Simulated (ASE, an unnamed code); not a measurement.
**Structural relaxation of void in CaCrP2O7 (66 atoms)**

Wanted: the relaxed structure of void in CaCrP2O7 (66 atoms) and its electronic structure.

Main program and level: unnamed code; Kohn-Sham DFT, revPBE, PAW (set soft_2), plane waves.

## Step 1: Set-up

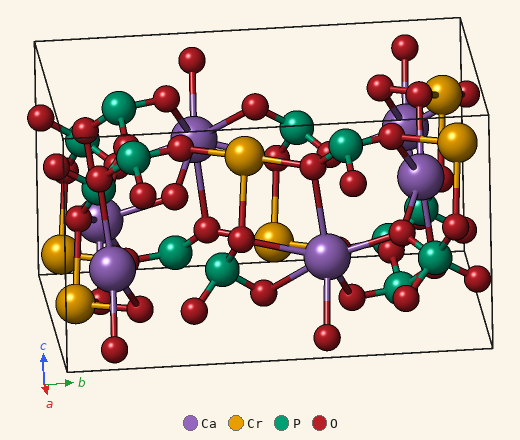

The starting structure, seen slightly off an axis (calcium purple, chromium orange, phosphorus teal, oxygen red). Some periodic images of atoms are drawn too.

The cell holds 66 atoms: 6 Ca, 6 Cr, 12 P and 42 O. Cell: a = 12.624 Å, b = 12.998 Å, c = 6.916 Å, α = 83.1°, β = 88.4°, γ = 67.7°. It derives from CaCrP2O7 (P-1, COD entry), repeated 2×2×1. P-1 (COD entry) CaCrP2O7 (cell 6.312, 6.499, 6.916, 83.12, 88.37, 67.72), 2 x 2 x 1 conventional cells, the 2 Ca, 2 Cr, 4 P, 14 O nearest the centre removed; not relaxed, displaced by a Gaussian of 0.02 Å. Nearest the centre at fractional (0.524, 0.508, 0.525): O26 at 4.00 Å, O46 at 4.04 Å, O28 at 4.11 Å, O42 at 4.28 Å, O13 at 4.28 Å, O66 at 4.34 Å, P40 at 4.35 Å, O49 at 4.40 Å.

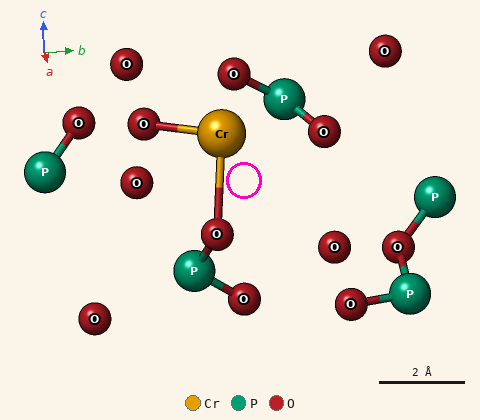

The atoms within 5 Å of the centre. A ring marks the centre wherever it is empty. Bonds to atoms that aren't drawn are left out.

What the set-up can't give: Without a Hubbard term or exact exchange, open shells on Cr are likely too delocalised.

## Step 2: Single point at the start

The forces at the start show how far the geometry lies from a minimum of this functional.

input.yaml reads:

```yaml
crystal:
  lattice:
    - [12.624, 0.0, 0.0]
    - [4.92797, 12.0276, 0.0]
    - [0.19673, 0.81471, 6.86503]
  atoms:
    - { symbol: Ca, position: [0.35787, 0.13267, 0.3863] }
    - { symbol: Ca, position: [0.13976, 0.37086, 0.61633] }
    - { symbol: Cr, position: [0.13496, 0.05518, 0.15401], spin: 3.0 }
    - { symbol: P, position: [0.41337, 0.17892, 0.88415] }
    [... 56 atom lines left out ...]
    - { symbol: O, position: [0.53562, 0.87618, 0.92095] }
    - { symbol: O, position: [0.8219, 0.81249, 0.45555] }
    - { symbol: O, position: [0.80775, 0.98834, 0.23405] }
    - { symbol: O, position: [0.93593, 0.93119, 0.51613] }
    - { symbol: O, position: [0.83287, 0.79135, 0.87574] }
    - { symbol: O, position: [0.66941, 0.70212, 0.12704] }
magnetization:
  spin_polarized: true
kpoints:
  mp_grid: { grid: [1, 1, 2] }
hamiltonian:
  xc: revpbe
scf:
  occupations: { method: fermi_dirac, width: 0.025 }
output:
  forces: true
  stress: true
  populations: true
  dos:
    method: { smearing: { sigma: 0.08 } }
    de: 0.1
    projected: { site_lists: { Ca: [Ca], Cr: [Cr], O: [O], P: [P] } }
  eigenvalues: true
```

Command:

```
> dft run input.yaml --threads 8 --pin off --max-ram 15872MiB --backend cpu --events-out ev --progress --plain --runs-dir out
```

Wall time 2.7 min (8 threads of Arm Neoverse V1, shared host); peak memory 5.2 GiB.

The run gave:

| Property | Result |
| --- | --- |
| free energy | -64215.8258 eV |
| free energy per atom | -972.9671 eV/atom |
| SCF cycles | 63 |
| pressure | 4.72 GPa |
| r.m.s. force component | 1.52 eV/Å |
| longest force | 6.543 eV/Å |
| Fermi energy | 4.557 eV |
| levels partly filled by over 2 per cent | 11 |
| total moment | 18 μB |
| absolute moment | 27.36 μB |
| spilling of the projection | 0.01401 |

The r.m.s. force component of 1.5 eV/Å and the pressure of 4.7 GPa set the starting point.

Neighbours are counted within 2.02 Å (O-P), 3.08 Å (O-Ca), 2.27 Å (O-Cr), cutoffs set anew for this text.

Length of the force by element and coordination:

```
element  coordination  atoms  mean length of the force (eV/Å)  spread  least   most
     Ca           all      6                             1.26   0.359  0.739   1.71
     Ca             6      1                            0.739       0  0.739  0.739
     Ca             7      3                             1.33   0.291  0.962   1.67
     Ca             8      2                             1.40   0.308   1.10   1.71
     Cr           all      6                             1.38    1.02  0.565   3.04
     Cr             3      2                            0.572  0.0064  0.565  0.578
     Cr             4      4                             1.78    1.03  0.742   3.04
      O           all     42                             2.12    1.33  0.414   6.54
      O             2     16                             1.63   0.938  0.480   3.60
      O             3     26                             2.42    1.44  0.414   6.54
      P           all     12                             3.57    1.08   2.35   5.73
      P             3      3                             4.27   0.705   3.61   5.25
      P             4      9                             3.33    1.09   2.35   5.73
```

## Step 3: Relaxation

With the cell held, the atoms are moved downhill towards a nearby minimum.

input.yaml, the sections that differ from step 2:

```yaml
output:
  forces: true
relax:
  f_tol: 0.03
  max_steps: 104
# crystal, magnetization, kpoints, hamiltonian, scf: as in step 2
```

Run time: 22 min. Hardware: 8 threads; peak memory 5.3 GiB; 2.7 h of CPU time.

The steps of the relaxation (22 of 31):

```
step  energy less that of the first step (eV)  largest force component (eV/Å)
   1                                   0.0000                          6.2186
   2                                  -4.6305                          3.4578
   4                                  -9.5548                          1.2963
   5                                 -10.2472                          0.9972
   7                                 -11.0072                          0.5930
   8                                 -11.2105                          0.3664
  10                                 -11.4611                          0.4380
  11                                 -11.5991                          0.3323
  12                                 -11.7459                          0.3198
  14                                 -12.4992                          1.0466
  15                                 -12.7360                          1.6255
  17                                 -12.9520                          0.2709
  18                                 -12.9218                          0.5725
  20                                 -13.0380                          0.2347
  21                                 -12.9648                          0.3941
  22                                 -13.0633                          0.0976
  24                                 -13.0707                          0.0887
  25                                 -13.0758                          0.0747
  27                                 -13.0803                          0.0736
  28                                 -13.0818                          0.0489
  30                                 -13.0828                          0.0341
  31                                 -13.0832                          0.0255
```

Relaxation steps 18, 21, 29 were tried and not accepted.

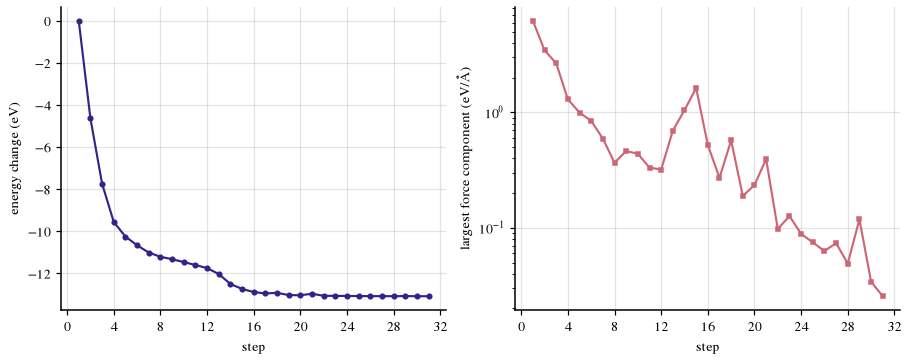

Energy and largest force along the relaxation.

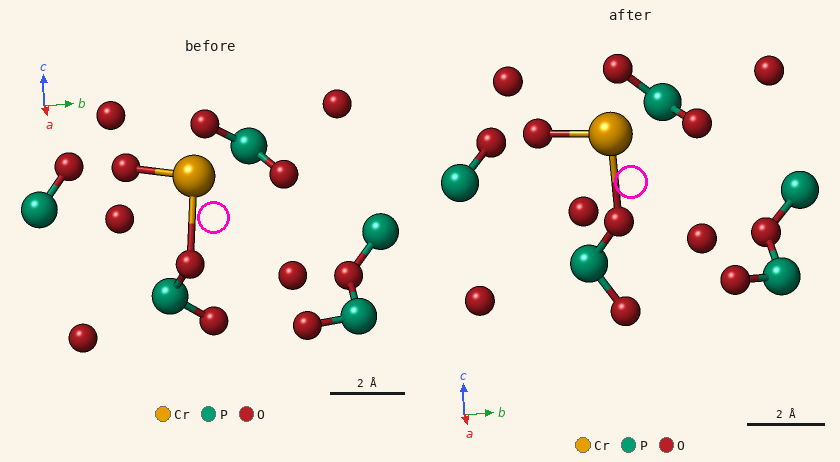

Before and after: the atoms that start within 5 Å of the centre. Ca1, which moves most, is ringed if it is among them. A ring with no atom in it marks the empty centre. Bonds to atoms that aren't drawn are left out.

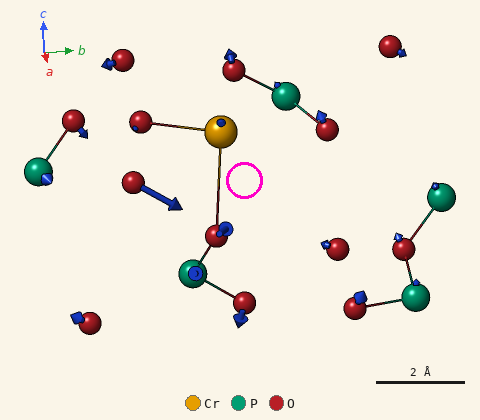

Displacements in the relaxation near the centre, scaled; the longest in the cell stands for 1.77 Å. A ring marks the centre wherever it is empty. Bonds to atoms that aren't drawn are left out.

The atoms that moved most (Å):

```
atom      dx      dy      dz  length
 Ca1  -0.099   1.304  -1.188   1.767
 O13  -0.100   1.198  -0.951   1.533
 O48  -1.156   0.394  -0.071   1.224
 P40  -0.873   0.118  -0.207   0.905
  O7   0.681  -0.534   0.183   0.885
 O15   0.616  -0.348   0.117   0.717
 O46  -0.266  -0.215  -0.614   0.702
 O14   0.452   0.350   0.380   0.687
```

The relaxation changed the energy by -198 meV/atom, and atoms moved by 0.53 Å r.m.s., 1.8 Å at most.

## Step 4: Distances and neighbours after relaxation

Bonds before and after, by the cutoffs listed below:

```
pair  bonds before  bonds after  mean before (Å)  mean after (Å)  spread before (Å)  spread after (Å)
 O-P            45           45            1.537           1.585              0.050             0.063
```

Density 2.54 g/cm³, 15.79 Å³ an atom.

g(r), total and by pair (bins of 0.2 Å):

```
r (Å)  total   O-O   O-P  O-Ca  O-Cr   P-P  P-Ca
 1.50   2.31  0.00  9.95  0.00  0.00  0.00  0.00
 1.70   1.21  0.00  4.63  0.00  1.18  0.00  0.00
 1.90   0.41  0.00  0.23  0.00  3.05  0.00  0.00
 2.10   0.79  0.00  0.00  0.35  6.46  0.00  0.00
 2.30   0.46  0.00  0.00  3.34  0.62  0.00  0.00
 2.50   2.24  4.22  0.00  3.50  1.11  0.00  0.00
 2.70   0.68  1.17  0.00  1.56  0.21  0.00  0.00
 2.90   0.79  1.40  0.00  0.80  0.39  1.30  1.32
 3.10   1.17  1.63  0.59  0.50  0.00  2.50  3.05
 3.30   1.10  1.20  0.99  0.47  0.30  0.00  1.04
 3.50   1.44  1.04  1.94  0.80  1.35  0.45  4.68
 3.70   1.15  0.79  1.62  0.96  1.08  0.00  2.07
 3.90   0.89  0.43  1.25  1.29  0.65  1.49  2.29
 4.10   1.06  0.70  1.66  1.45  1.05  1.33  1.03
 4.30   1.12  0.74  1.43  1.52  1.77  1.85  0.63
 4.50   1.11  0.93  0.90  1.30  2.45  1.70  0.28
 4.70   1.04  1.32  0.59  0.97  1.27  0.25  1.03
 4.90   0.98  1.41  0.42  1.09  0.62  0.71  0.49
 5.10   1.02  1.20  0.75  1.20  1.02  0.66  0.68
 5.30   0.98  1.14  0.96  1.00  0.77  0.42  0.21
 5.50   0.99  1.10  1.11  0.82  0.44  0.58  0.77
 5.70   0.83  0.74  1.09  1.02  0.61  1.58  0.53
 5.90   1.03  1.05  1.20  0.85  0.85  1.64  1.33
 6.10   0.83  0.76  1.04  0.80  0.70  0.61  1.08
 6.30   1.04  1.02  1.35  0.63  0.75  1.74  1.46
 6.50   1.16  0.96  1.29  0.54  1.71  1.64  1.64
 6.70   1.02  0.94  1.00  1.13  1.14  1.03  0.90
 6.90   1.12  1.14  0.90  1.04  1.11  2.29  0.48
```

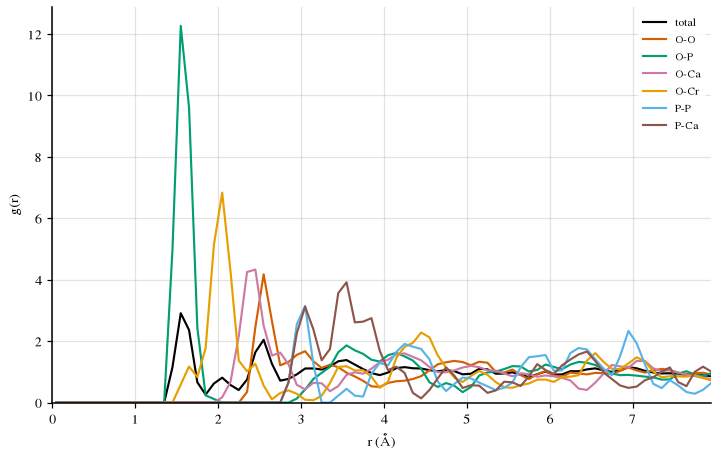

Pair distribution functions, lightly smoothed.

Bonds by pair of elements; cutoffs follow the first minimum of g(r), held within bounds set by covalent radii, and pairs that aren't listed don't count as bonded (cutoffs were set anew for this text, so counts can differ from the run's own analysis):

```
pair A-B  cutoff (Å)  bonds  mean length (Å)  spread (Å)  shortest (Å)  B about A  A about B
     O-P        2.23     45             1.58       0.063          1.50       1.07       3.75
    O-Ca        2.83     34             2.49       0.174          2.19       0.81       5.67
    O-Cr        2.33     28             2.03       0.145          1.65      0.667       4.67
```

The cutoffs for O-Ca and O-Cr fall short of the minimum of g(r), so counts run low and odd coordinations can be artefacts.

How many atoms have how many bonded neighbours:

```
element  mean   2   3  4  5  6  7
     Ca  5.67   0   0  0  3  2  1
     Cr  4.67   0   0  2  4  0  0
      O  2.55  21  19  2  0  0  0
      P  3.75   0   3  9  0  0  0
```

Bond angles, per cent of each kind in bins of 5°:

```
angle (°)  O-Ca-O  O-P-O  O-Cr-O  Ca-O-P  Cr-O-P
    55–60     1.2    0.0     0.0     0.0     0.0
    60–65    11.1    0.0     0.0     0.0     0.0
    65–70     8.6    0.0     0.0     0.0     0.0
    70–75     6.2    0.0     0.0     0.0     0.0
    75–80     1.2    0.0     5.8     0.0     0.0
    80–85     4.9    0.0     9.6     3.2     0.0
    85–90     7.4    0.0    21.2     3.2     0.0
    90–95     6.2    0.0    17.3     3.2     0.0
   95–100     4.9    6.3    13.5    16.1     0.0
  100–105     7.4   17.5     7.7     3.2     0.0
  105–110     2.5   39.7     3.9     3.2     0.0
  110–115     2.5   30.2     1.9     6.5     0.0
  115–120     7.4    6.3     0.0    16.1     4.0
  120–125     2.5    0.0     0.0    16.1    16.0
  125–130     3.7    0.0     0.0     3.2    28.0
  130–135     3.7    0.0     0.0     9.7    28.0
  135–140     4.9    0.0     0.0     6.5    12.0
  140–145     3.7    0.0     0.0     3.2     0.0
  145–150     2.5    0.0     0.0     6.5     4.0
  150–155     2.5    0.0     1.9     0.0     4.0
  155–160     1.2    0.0     1.9     0.0     4.0
  160–165     3.7    0.0     0.0     0.0     0.0
  165–170     0.0    0.0     5.8     0.0     0.0
  170–175     0.0    0.0     7.7     0.0     0.0
  175–180     0.0    0.0     1.9     0.0     0.0
```

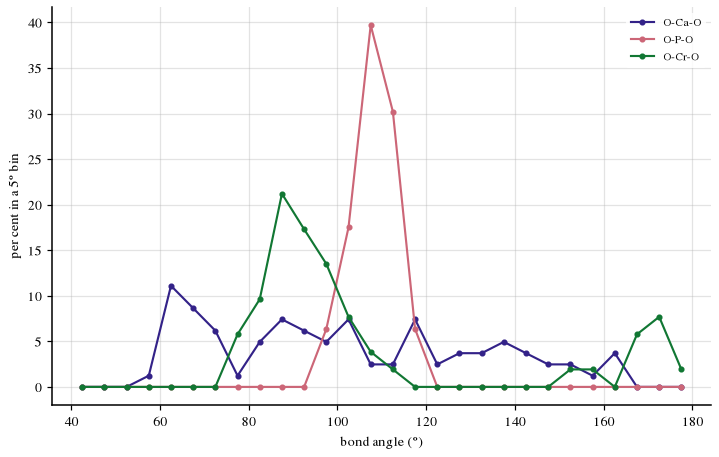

Distributions of the most common bond angles.

Bond angles (no mean is given where the spread exceeds 20°):

```
 angle  count  mean (°)  spread (°)
O-Ca-O     81         -           -
 O-P-O     63       108         4.9
O-Cr-O     52         -           -
Ca-O-P     31       117        17.1
Cr-O-P     25       132         9.5
```

Oxygen atoms by the number of network formers (Si, P, Ge, B, Al, As, Ga) bound to them:

```
network formers bound to O  O atoms  per cent
                         0        3       7.1
                         1       33      78.6
                         2        6      14.3
```

Network units: each former by its oxygen neighbours and how many of them bridge to another former:

```
former  O neighbours  bridging O  atoms
     P             3           1      3
     P             4           1      9
```

Bond length by coordination (bonds to H left out):

```
element  coordination  atoms  mean bond length (Å)
     Ca             5      3                  2.49
     Ca             6      2                  2.47
     Ca             7      1                  2.52
     Cr             4      2                  2.02
     Cr             5      4                  2.04
      O             2     21                  1.82
      O             3     19                  2.08
      O             4      2                  2.24
      P             3      3                  1.66
      P             4      9                  1.57
```

Rings of the network by King's shortest-path rule, up to 12 atoms, one path for each pair of neighbours; H, halogens, alkali and alkaline-earth atoms are left out, and the last column divides by all other atoms, bonded or not:

```
ring size (atoms)  rings  per network atom
                6      2             0.033
                8      5             0.083
               10      2             0.033
               12      6               0.1
```

Counting bonds to P alone, not to Cr, 14 % of the oxygens join two of these atoms and 79 % one; 7 % join none. The commonest P unit has 4 oxygens, 1 of them shared with other formers (9 of 12 atoms). Rings of 12 atoms are the most common (40 % of those counted); sizes run from 6 to 12, where the search stops.

## Step 5: Single point at the relaxed geometry

The electronic structure is read at the final geometry, in a run of its own.

input.yaml reads:

```yaml
crystal:
  lattice:
    - [12.624, 0.0, 0.0]
    - [4.92797, 12.0276, 0.0]
    - [0.19673, 0.81471, 6.86503]
  atoms:
    - { symbol: Ca, position: [0.30581, 0.2528, 0.2132] }
    - { symbol: Ca, position: [0.191, 0.36565, 0.62256] }
    - { symbol: Cr, position: [0.15296, 0.04053, 0.16442], spin: 3.0 }
    - { symbol: P, position: [0.4442, 0.1656, 0.86123] }
    [... 56 atom lines left out ...]
    - { symbol: O, position: [0.54252, 0.83615, 0.9307] }
    - { symbol: O, position: [0.80402, 0.81375, 0.44688] }
    - { symbol: O, position: [0.81236, 0.9578, 0.15995] }
    - { symbol: O, position: [0.89103, 0.95727, 0.49741] }
    - { symbol: O, position: [0.81848, 0.80363, 0.86637] }
    - { symbol: O, position: [0.69071, 0.71673, 0.1908] }
magnetization:
  spin_polarized: true
kpoints:
  mp_grid: { grid: [1, 1, 2] }
hamiltonian:
  xc: revpbe
scf:
  occupations: { method: fermi_dirac, width: 0.025 }
output:
  forces: true
  stress: true
  populations: true
  dos:
    method: { smearing: { sigma: 0.15 } }
    de: 0.1
    projected: { site_lists: { Ca: [Ca], Cr: [Cr], O: [O], P: [P] } }
  eigenvalues: true
  write_density: true
  write_potential: true
  volumetric_format: npy
  elf: true
```

The job ended after 84 s (8 threads; peak memory 4.9 GiB; 10 min of CPU time).

The program notes that the exchange-correlation potential is rough where the density is thin.

The run gave:

```
free energy                             : -64228.9090 eV
free energy per atom                    : -973.1653 eV/atom
SCF cycles                              : 29
pressure                                : -1.247 GPa
r.m.s. force component                  : 0.00656 eV/Å
longest force                           : 0.02444 eV/Å
Fermi energy                            : 4.993 eV
levels partly filled by over 2 per cent : 7
total moment                            : 18 μB
absolute moment                         : 19.32 μB
spilling of the projection              : 0.01354
```

(Continued in part 2 of 2.)

[Logs are printed without paths, hosts, clocks, repeated set-up lines and the standing remarks that a program may print on its own settings, such as how far it seeks lower states.]

[Hosts, paths, dates, database ids (printed as entryN), source tags and the programs' standing remarks are cut or masked in the printed files.]
